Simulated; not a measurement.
**LiSi (doublet): from Hartree-Fock to the top rungs at distance Si1–Li2 = 5.388 Å, aug-cc-pVDZ**

Aim: climb from Hartree-Fock through coupled cluster for LiSi (doublet) at one geometry and basis, and see what each rung misses.

Method: aug-cc-pVDZ, core rule «outside noble gas», up to 6 orbitals frozen; program: unnamed code, Gaussian basis.

To be run: UHF; CCSD(T) on ROHF; CCSD(T) on UHF; BCCD(T) on ROHF; CCSDT(Q) on ROHF; CCSDT(Q) on UHF; Full CI.

68 further runs of the same task are left out: 40 for a known fault of the program, 21 that didn't finish, 7 set aside as unsound or not needed. Runs told in other sessions of the task aren't counted.

## 1. The system

The geometry derives from a PBE0/def2-TZVP stationary point (not a proven minimum). One bond is set to the value named and the two fragments are kept rigid.

2 atoms, charge 0, spin multiplicity 2.

Atoms are counted from 1 here; the program's logs count them from 0.

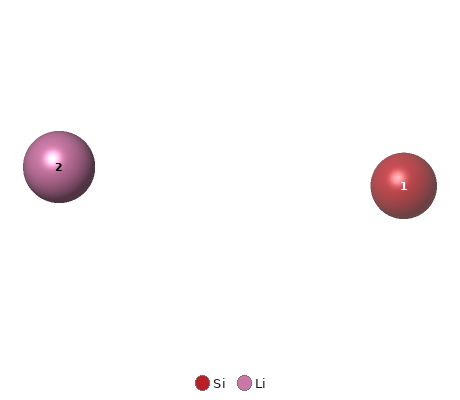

The geometry (silicon red, lithium pink); atoms are numbered from 1 in the order of the file.

As a file:

```
atom   x (Å)   y (Å)   z (Å)
 Si1  0.0000  0.0000  0.0000
 Li2  0.0000  0.0000  5.3880
```

In the tables R marks a restricted open-shell determinant and U an unrestricted one; energies count from the table's Hartree-Fock row.

## 2. UHF

in.yaml

```yaml
crystal:
  periodic: [false, false, false]
  atoms:
    - {symbol: Si, position_ang: [0.000000, 0.000000, 0.000000]}
    - {symbol: Li, position_ang: [0.000000, 0.000000, 5.388000]}
basis:
  gaussian: {orbitals: aug-cc-pVDZ}
magnetization: {spin_polarized: true, initial_magnetization: 1}
hamiltonian: {xc: hf}
output: {orbitals: {seedname: orbitals}}
```

Started as:

```
$ dft run in.yaml --threads 1 --pin off --events-out ev --progress --plain --max-ram 2393MiB
```

The program printed:

```text
Functional definition: HF
  name "HF"
  cite "Fock, Z. Phys. 61, 126 (1930) doi:10.1007/BF01340294"
  parent pbe
  exchange = exact_x
  correlation = 0
478 factors; integrals over basis functions are off by at most 4.8e-4 eV
mean field evaluation 1: about -8060.4164 eV, gradient 3.7e0 eV
mean field evaluation 2: about -8060.4170 eV, gradient 3.7e0 eV
mean field evaluation 4: about -8061.8446 eV, gradient 2.5e0 eV
mean field evaluation 8: about -8062.2838 eV, gradient 1.8e-1 eV
mean field evaluation 16: about -8062.2859 eV, gradient 1.6e-5 eV
mean field evaluation 32: about -8062.2846 eV, gradient 8.5e-2 eV
mean field evaluation 64: about -8061.3385 eV, gradient 3.9e0 eV
mean field evaluation 96: about -8061.1712 eV, gradient 4.1e0 eV
mean field evaluation 128: about -8061.7813 eV, gradient 2.6e0 eV
mean field evaluation 160: about -8061.7495 eV, gradient 1.6e0 eV
mean field evaluation 192: about -8062.2859 eV, gradient 1.3e-2 eV
mean field evaluation 224: about -8050.2257 eV, gradient 1.4e1 eV
mean field evaluation 256: about -8061.9600 eV, gradient 6.3e-3 eV
mean field -8062.28587722 eV, -296.2835411742 hartree, gradient 5.7e-6 eV, S^2 1.754128; 9 other end points of the search recorded, 0 dependent functions left out
reference -8062.28587722 eV, -296.2835411742 hartree; 9, 8 occupied and 41, 42 virtual orbitals, 478 factors
Total energy: -8062.28587722 eV, -296.2835411742 hartree
```

It took 1.6 s on 1 thread of Arm Neoverse V1, shared host.

From the report: ⟨S²⟩ of the determinant 1.754 (pure doublet: 0.75). The determinant of HF (⟨S²⟩ 1.75) is far from a pure spin state, so its energy mixes those of several spin states; that is harmless only where they are near-degenerate.

## 3. CCSD(T) on ROHF

in.yaml

```yaml
crystal:
  periodic: [false, false, false]
  atoms:
    - {symbol: Si, position_ang: [0.000000, 0.000000, 0.000000]}
    - {symbol: Li, position_ang: [0.000000, 0.000000, 5.388000]}
basis:
  gaussian: {orbitals: aug-cc-pVDZ}
magnetization: {spin_polarized: false, initial_magnetization: 1}
correlation: {method: ccsd_t, electrons: outside_noble_gas}
output: {forces: true}
```

The command is unchanged.

The program printed (excerpt; [...] marks lines left out):

```text
Functional definition: HF
  name "HF"
  cite "Fock, Z. Phys. 61, 126 (1930) doi:10.1007/BF01340294"
  parent pbe
[...]
478 factors; integrals over basis functions are off by at most 4.8e-4 eV
[...]
mean field -8060.61274442 eV, -296.2220546779 hartree, gradient 1.1e-6 eV, S^2 0.750000; 14 other end points of the search recorded, 0 dependent functions left out
[...]
determinant -8060.61274442 eV, -296.2220546779 hartree, with singles and doubles -8063.02362912 eV, -296.3106530565 hartree
determinant -8060.61100048 eV, -296.2219905891 hartree, with singles and doubles -8063.00598478 eV, -296.3100046389 hartree
determinant -8060.19090708 eV, -296.2065524416 hartree, with singles and doubles -8063.54219696 eV, -296.3297100730 hartree
determinant -8060.19090708 eV, -296.2065524416 hartree, with singles and doubles -8063.54543212 eV, -296.3298289630 hartree
[...]
unrestricted determinant -8062.28587722 eV, -296.2835411742 hartree, S^2 1.7541
6 core orbitals not correlated: weight in the atoms' cores, before any rotation towards them, 1.000 or more for the frozen orbitals, at most 0.000 for the correlated occupied ones
reference -8060.19090708 eV, -296.2065524416 hartree; 3, 2 occupied and 41, 42 virtual orbitals, 478 factors
second order -2.36259405 eV of doubles, -0.07072084 eV of singles
cycle   1  -2.71338716 eV  change   -6.5e-1 eV  update   1.5e-1
[...]
cycle  38  -3.88333058 eV  change    8.2e-8 eV  update   8.8e-8
perturbative correction -0.08863493 eV, -0.0032572735 hartree
WARN: these amplitudes may be one of several solutions (largest doubles amplitude 0.07, level shift 1.68 eV)
[...]
Total energy: -8064.16287259 eV, -296.3525194817 hartree
Atom 0 at     0.000000     0.000000     0.000000 Å, force     0.000000    -0.000000     0.020001 eV/Å
Atom 1 at     0.000000     0.000000     5.388000 Å, force    -0.000000    -0.000000    -0.020001 eV/Å
Dipole moment:     0.000000     0.000000    -0.028637 e Å
```

Run time: 14 s. Hardware: 1 thread of Arm Neoverse V1, shared host.

From the report: correlation -3.9720 eV; T1 0.404; largest double amplitude 0.07. The report flags that the cluster equations may have other roots.

## 4. CCSD(T) on UHF

Changes to in.yaml since step 3:

```diff
@@ -7,3 +7,3 @@
   gaussian: {orbitals: aug-cc-pVDZ}
-magnetization: {spin_polarized: false, initial_magnetization: 1}
+magnetization: {spin_polarized: true, initial_magnetization: 1}
 correlation: {method: ccsd_t, electrons: outside_noble_gas}
```

Same command.

The program printed (excerpt; [...] marks lines left out):

```text
Functional definition: HF
  name "HF"
  cite "Fock, Z. Phys. 61, 126 (1930) doi:10.1007/BF01340294"
  parent pbe
[...]
478 factors; integrals over basis functions are off by at most 4.8e-4 eV
[...]
mean field -8062.28587722 eV, -296.2835411742 hartree, gradient 3.3e-6 eV, S^2 1.754128; 20 other end points of the search recorded, 0 dependent functions left out
determinant -8062.28587722 eV, -296.2835411742 hartree, with singles and doubles -8064.10835594 eV, -296.3505160317 hartree
determinant -8062.28511862 eV, -296.2835132963 hartree, with singles and doubles -8064.10704604 eV, -296.3504678940 hartree
determinant -8061.96071453 eV, -296.2715916658 hartree, with singles and doubles -8063.75045544 eV, -296.3373634309 hartree
determinant -8061.96009119 eV, -296.2715687586 hartree, with singles and doubles -8063.74782933 eV, -296.3372669232 hartree
[...]
determinant -8061.94194982 eV, -296.2709020753 hartree, with singles and doubles -8063.73712917 eV, -296.3368736997 hartree
6 core orbitals not correlated: weight in the atoms' cores, before any rotation towards them, 1.000 or more for the frozen orbitals, at most 0.000 for the correlated occupied ones
reference -8062.28587722 eV, -296.2835411742 hartree; 3, 2 occupied and 41, 42 virtual orbitals, 478 factors
second order -1.28090873 eV of doubles, -0.00000000 eV of singles
cycle   1  -1.81911416 eV  change   -2.6e-6 eV  update   4.0e-6
[...]
cycle   5  -1.81911433 eV  change   5.1e-10 eV  update   1.5e-9
perturbative correction -0.03672154 eV, -0.0013494915 hartree
[...]
Total energy: -8064.14171308 eV, -296.3517418841 hartree
Atom 0 at     0.000000     0.000000     0.000000 Å, force     0.000000     0.000000     0.035792 eV/Å
Atom 1 at     0.000000     0.000000     5.388000 Å, force     0.000000     0.000000    -0.035792 eV/Å
Dipole moment:    -0.000000     0.000000     0.007247 e Å
```

It took 15 s on 1 thread of Arm Neoverse V1, shared host.

From the report: ⟨S²⟩ of the determinant 1.754 (pure doublet: 0.75); correlation -1.8558 eV; T1 0.013; largest double amplitude 0.06. The determinant of CCSD(T) (⟨S²⟩ 1.75) is far from a pure spin state, so its energy mixes those of several spin states; high orders of coupled cluster remove much of that, low ones don't.

## 5. BCCD(T) on ROHF

in.yaml

```yaml
crystal:
  periodic: [false, false, false]
  atoms:
    - {symbol: Si, position_ang: [0.000000, 0.000000, 0.000000]}
    - {symbol: Li, position_ang: [0.000000, 0.000000, 5.388000]}
basis:
  gaussian: {orbitals: aug-cc-pVDZ}
magnetization: {spin_polarized: false, initial_magnetization: 1}
correlation: {method: bccd_t, electrons: outside_noble_gas}
```

Same command.

The program printed (excerpt; [...] marks lines left out):

```text
Functional definition: HF
  name "HF"
  cite "Fock, Z. Phys. 61, 126 (1930) doi:10.1007/BF01340294"
  parent pbe
[...]
478 factors; integrals over basis functions are off by at most 4.8e-4 eV
[...]
mean field -8060.61274442 eV, -296.2220546779 hartree, gradient 1.1e-6 eV, S^2 0.750000; 14 other end points of the search recorded, 0 dependent functions left out
[...]
determinant -8060.61274442 eV, -296.2220546779 hartree, with singles and doubles -8063.02362912 eV, -296.3106530565 hartree
determinant -8060.61100048 eV, -296.2219905891 hartree, with singles and doubles -8063.00598478 eV, -296.3100046389 hartree
determinant -8060.19090708 eV, -296.2065524416 hartree, with singles and doubles -8063.54219696 eV, -296.3297100730 hartree
determinant -8060.19090708 eV, -296.2065524416 hartree, with singles and doubles -8063.54543212 eV, -296.3298289630 hartree
[...]
determinant -8059.76988506 eV, -296.1910801677 hartree, with singles and doubles -8063.70628276 eV, -296.3357401149 hartree
determinant -8059.76988506 eV, -296.1910801677 hartree, with singles and doubles -8064.07870047 eV, -296.3494262134 hartree
unrestricted determinant -8062.28587722 eV, -296.2835411742 hartree, S^2 1.7541
6 core orbitals not correlated: weight in the atoms' cores, before any rotation towards them, 1.000 or more for the frozen orbitals, at most 0.000 for the correlated occupied ones
reference -8060.19090708 eV, -296.2065524416 hartree; 3, 2 occupied and 41, 42 virtual orbitals, 478 factors
second order -2.36259405 eV of doubles, -0.07072084 eV of singles
cycle   1  -4.06311781 eV  change   -1.8e-1 eV  update   1.1e-1
[...]
cycle  28  -3.91141795 eV  change    1.1e-6 eV  update   2.9e-6
perturbative correction -0.03852117 eV, -0.0014156270 hartree
WARN: these amplitudes may be one of several solutions (largest doubles amplitude 0.06, level shift 1.68 eV)
Total energy: -8064.14084620 eV, -296.3517100269 hartree
```

Wall time 13 s (1 thread of Arm Neoverse V1, shared host).

From the report: correlation -3.9499 eV; largest double amplitude 0.06. The report flags that the cluster equations may have other roots.

(Continued in part 2 of 2.)
